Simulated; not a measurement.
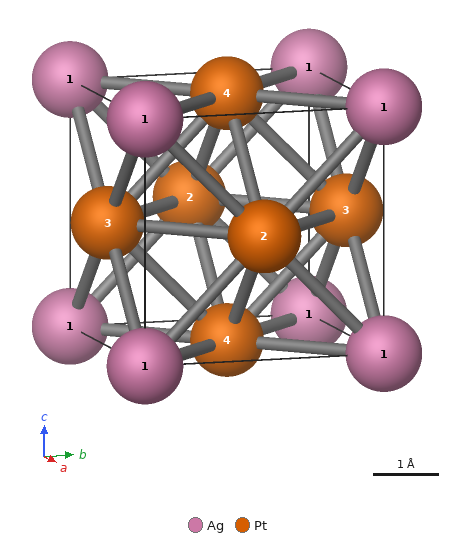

**Figure 1.** The structure as given in the input (ball-and-stick view of the cell of the calculation, seen slightly off an axis; atoms are numbered from 1 in the order of the input). An atom can appear more than once, as a periodic image. Near neighbours in the periodic cell (some may lie outside the picture): Ag has 12 Pt at 2.76 Å; Pt has 4 Ag at 2.76 Å and 8 Pt at 2.76 Å.

Single-point calculation, with input and output: AgPt₃

- system: AgPt₃ (Pm-3m, 4 atoms in the cell)
- method: DFT PBE, scalar-relativistic, plane waves, PAW, no spin polarisation

The structure derives from an entry of the Crystallography Open Database. It belongs to a series of runs on one base structure; here: states of the whole zone by energy, transport at constant relaxation time. Figures and captions count atoms from 1; the log counts them from 0 in places.

**Input**
```yaml
crystal:
  lattice:
    - [3.9, 0.0, 0.0]
    - [0.0, 3.9, 0.0]
    - [0.0, 0.0, 3.9]
  atoms:
    - { symbol: Ag, position: [0.0, 0.0, 0.0] }
    - { symbol: Pt, position: [0.0, 0.5, 0.5] }
    - { symbol: Pt, position: [0.5, 0.0, 0.5] }
    - { symbol: Pt, position: [0.5, 0.5, 0.0] }
basis:
  ecutwfc: 420
  ecutrho_ratio: 4
kpoints:
  mp_grid: { grid: [10, 10, 10] }
hamiltonian:
  xc: pbe
scf:
  occupations: { method: gaussian, width: 0.05 }
output:
  forces: true
  stress: true
  eigenvalues: true
  states_by_energy: { minimum_broadening: 0.05 }
```

Launch command:
```bash
dft run input.yaml --threads 4 --pin off --max-ram 9216MiB --backend cpu --events-out ev --progress --plain --runs-dir out
```

**What the program printed**
```
Engine: dft, aarch64-unknown-linux-gnu
Pseudopotentials: kind: paw
Pseudopotential: Ag, paw, valence charge 19, recommended cutoff 420 eV (normal), Ag.paw
Pseudopotential: Pt, paw, valence charge 18, recommended cutoff 420 eV (normal), Pt.paw
Functional definition: PBE
  parameter kappa = 0.804
  parameter beta = 0.06672455060314922
  exchange = pbe_x(kappa = kappa, mu = beta*pi^2/3)
  correlation = pbe_c(beta = beta)
Crystal: 4 atoms, lattice volume = 59.319 Å³
Basis set: ecut = 420 eV, 1189 PW (Γ), exchange–correlation on 54×54×54 points (8 copies of the dense FFT grid, shifted against one another)
Bands: 44, of which v1, the nominal top of the filled ones, is band 37 counted from 1 (36 counted from 0)
Symmetry: 48 space group operations
Space group: Pm-3m (ITA 221), of the structure as read, at distance tolerance 3.9e-5 Å
k-points: 56 of 1000
Non-local potential: Ag, projectors of the file, l = 0: 3, l = 1: 2, l = 2: 2, l = 3: 1
Non-local potential: Pt, projectors of the file, l = 0: 3, l = 1: 2, l = 2: 2, l = 3: 1
PAW form: soft (Blöchl's): semilocal exchange-correlation on the pseudo side does not see the compensation charge
PAW one-centre angular grid: Ag, 590 points (default); XC on 64 Gauss nodes
PAW one-centre angular grid: Pt, 590 points (default); XC on 64 Gauss nodes
Initial density: superposition of atomic densities (neutral atoms: chi_scale 0, normalization atom), corrected by the library's trained network
Initial wavefunctions: pseudopotential atomic-orbital guess
Functional: x = pbe(κ = 0.804, μ = 0.2195149727645171), c = pbe(β = 0.06672455060314922)
SCF iter   1: F=—  HF=-45159.218984 eV  |F-HF|=—  |Δ(HF+E_count)|=         —  Δρ=4.01e-3  dr2=3.82e-3  ethr=1.77e-3  ⟨swp⟩=5.8  Hψ=8135  notcnv=0  defer=9
preconditioner: auto → Kerker (q_TF=auto, 2.824 Å⁻¹)  [metal: Δε(μ)=0.021 eV  Ē_g=9.729 eV  σ=0.050 eV  W_gap=0.22  n_scr=26 (ndim 8)  ℏωp=30.9 eV  f_vac=0.000  D(μ)=4.69/eV (n_scr^D=56)]
SCF iter   2: F=—  HF=-45159.222810 eV  |F-HF|=—  |Δ(HF+E_count)|=   3.83e-3  Δρ=2.14e-3  dr2=1.22e-3  ethr=5.23e-6  ⟨swp⟩=2.0  Hψ=3939  notcnv=0  defer=33
SCF iter   3: F=—  HF=-45159.223072 eV  |F-HF|=—  |Δ(HF+E_count)|=   2.62e-4  Δρ=2.66e-4  dr2=3.47e-5  ethr=1.67e-6  ⟨swp⟩=2.1  Hψ=3352  notcnv=0  defer=33
SCF iter   4: F=—  HF=-45159.223081 eV  |F-HF|=—  |Δ(HF+E_count)|=   9.01e-6  Δρ=7.85e-5  dr2=8.04e-6  ethr=4.75e-8  ⟨swp⟩=2.0  Hψ=3928  notcnv=0  defer=33
SCF iter   5: F=—  HF=-45159.223079 eV  |F-HF|=—  |Δ(HF+E_count)|=   1.70e-6  Δρ=3.33e-5  dr2=6.35e-7  ethr=1.10e-8  ⟨swp⟩=2.1  Hψ=3163  notcnv=0  defer=33
SCF iter   6: F=-45159.223079 eV  HF=-45159.223079 eV  |F-HF|=3.71e-8  |Δ(HF+E_count)|=   1.11e-7  Δρ=9.29e-6  dr2=5.92e-8  ethr=1.37e-10  ⟨swp⟩=7.5  Hψ=9387  notcnv=0
SCF 1 converged in 6 iterations: F = -45159.223079 eV  dr2 = 5.92e-8
  greatest PAW one-centre occupation: 1.000 electrons in one spin orbital (limit 2), on the Ag atom at site 0 (counted from 0), in its partial waves of l = 0
NSCF: frozen V_eff on 8 k-points
SCF converged after 6 iterations
Free energy (F): -45159.223079 eV
Harris-Foulkes:  -45159.223079 eV  (|F-HF|=3.71e-8)
Internal energy: -45159.217213 eV  (E = F + TS)
E sigma→0 (E₀):  -45159.220146 eV
Entropy (-TS):   -0.005866 eV (-1.467 meV/atom)
Fermi energy:    22.870661 eV
--- Per-component energies (eV) ---
  E_band       = -533.136816
  E_kinetic    = 2448.157239
  E_local      = -6303.766063  (includes V_loc(G=0)·N_el)
  E_nonlocal   = 679.888837
  E_hartree    = 2533.688267
  E_xc         = -973.666003
  E_vxc        = -1148.171348  (∫ρ·V_xc dr)
  E_paw        = -32264.031432  (= ΣΔE_a)
  E_vpaw       = -1276.636718  (= ΣTr[D̂ρ^β])
  E_aug_tail   = 0.000849  (compensation charges beyond the density's cutoff)
  E_ewald      = -11279.488907
  E_smearing   = -0.005866  (= −TS)
  E_closure    = 0.000000  (closes the sum)
  Σ components = -45159.223079   (vs F -45159.223079, Δ=0.00e0)
--- Forces (eV/Å), atoms counted from 1 ---
  atom   1  Ag     0.00000000     0.00000000     0.00000000
  atom   2  Pt     0.00000000     0.00000000    -0.00000000
  atom   3  Pt     0.00000000    -0.00000000    -0.00000000
  atom   4  Pt    -0.00000000     0.00000000    -0.00000000
  max |Σ_I F_I| component: 6.94e-29 eV/Å
--- Stress (GPa, compression-positive) ---
       18.813986       0.000000       0.000000
        0.000000      18.813986       0.000000
        0.000000       0.000000      18.813986
  P = ⅓ Tr σ = 18.8140 GPa (188.140 kbar)
--- Band table (eV; the first three rows and the last of 56) ---
  k-point 0: bands = ["-75.3975", "-75.3611", "-75.3611", "-69.0049", "-32.4991", "-32.4991", "-32.4991", "-29.8116", "-29.8116", "-29.8116", "-29.5624", "-29.5624", "-29.5624", "-29.4675", "-29.4675", "-29.4675", "13.0656", "15.7907", "15.7907", "15.9535", "16.2182", "16.2182", "16.2182", "18.7632", "18.7632", "18.7632", "20.4435", "20.4435", "22.2426", "22.2426", "22.2426", "22.3945", "22.3945", "23.1564", "23.6211", "23.6211", "23.6211", "24.8148", "24.8148", "24.8148", "31.6079", "31.6079", "33.1301", "34.3164"]
  k-point 1: bands = ["-75.3967", "-75.3618", "-75.3610", "-69.0049", "-32.4989", "-32.4989", "-32.4988", "-29.8074", "-29.8074", "-29.8043", "-29.5637", "-29.5637", "-29.5628", "-29.4764", "-29.4709", "-29.4709", "13.1981", "15.8526", "15.8797", "16.0400", "16.2691", "16.2963", "16.2963", "18.6902", "18.8197", "18.8197", "20.3543", "20.4666", "21.8912", "21.8912", "22.2345", "22.2520", "22.3578", "23.0386", "23.1100", "23.1100", "23.6214", "24.1677", "25.6064", "25.6064", "31.4747", "31.8454", "33.3787", "34.3427"]
  k-point 2: bands = ["-75.3944", "-75.3641", "-75.3610", "-69.0049", "-32.4982", "-32.4982", "-32.4980", "-29.7957", "-29.7957", "-29.7827", "-29.5677", "-29.5677", "-29.5637", "-29.5021", "-29.4799", "-29.4799", "13.5860", "16.0089", "16.1297", "16.2949", "16.4185", "16.5286", "16.5286", "18.4829", "18.9778", "18.9778", "20.0992", "20.5333", "21.0624", "21.0624", "21.8466", "22.2148", "22.2307", "22.4786", "22.4786", "22.7313", "22.8086", "23.6224", "26.9100", "26.9100", "31.1513", "31.5299", "34.0070", "34.0070"]
  k-point 55: bands = ["-75.3731", "-75.3731", "-75.3731", "-69.0049", "-32.5029", "-32.5029", "-32.5029", "-29.9639", "-29.7260", "-29.7260", "-29.7260", "-29.5314", "-29.5314", "-29.4450", "-29.4450", "-29.4450", "15.5685", "15.5685", "15.5685", "16.1417", "18.2210", "18.2210", "18.6520", "18.6520", "18.6520", "19.1515", "19.1515", "19.1515", "21.9924", "21.9924", "21.9924", "22.2688", "22.2688", "22.5194", "22.5194", "22.5194", "22.5280", "23.1677", "23.1677", "23.1677", "28.4526", "28.4526", "28.4526", "30.1697"]
```

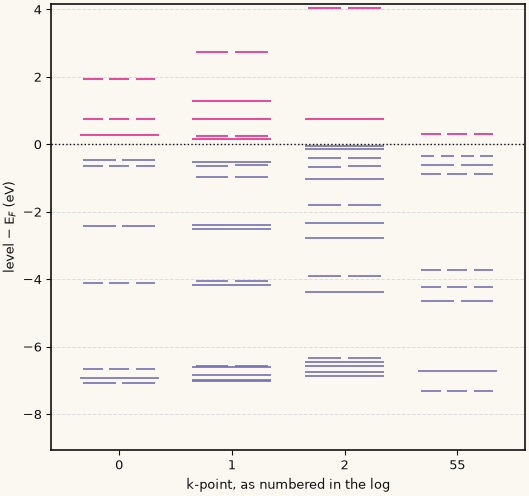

**Figure 2.** Kohn–Sham levels near the Fermi level (dotted) at the few k-points that the log prints; levels within 0.02 eV of each other stand side by side. The system is metallic on the full mesh.

**Results in brief**

```json
{"quantity": "outcome", "value": "converged"}
{"quantity": "space group (tolerance 0.01 Å)", "value": "Pm-3m (221)"}
{"quantity": "electrons treated", "value": "73"}
{"quantity": "free energy", "value": "−45159.2231 eV"}
{"quantity": "Fermi energy", "value": "22.871 eV"}
{"quantity": "gap on the k-point mesh", "value": "none (metallic)"}
{"quantity": "pressure", "value": "18.81 GPa"}
{"quantity": "largest force (length of the vector)", "value": "under 0.001 eV/Å"}
{"quantity": "hardware", "value": "4 threads of Arm Neoverse V2, 24 GiB of memory available, shared host"}
{"quantity": "wall time", "value": "72 s (CPU time 4.7 min)"}
{"quantity": "peak memory", "value": "0.98 GiB"}
```

**Notes**

Spin–orbit coupling is left out, which matters for Pt. The cell is under a pressure of 18.8 GPa at this level, so it is not at its equilibrium volume.
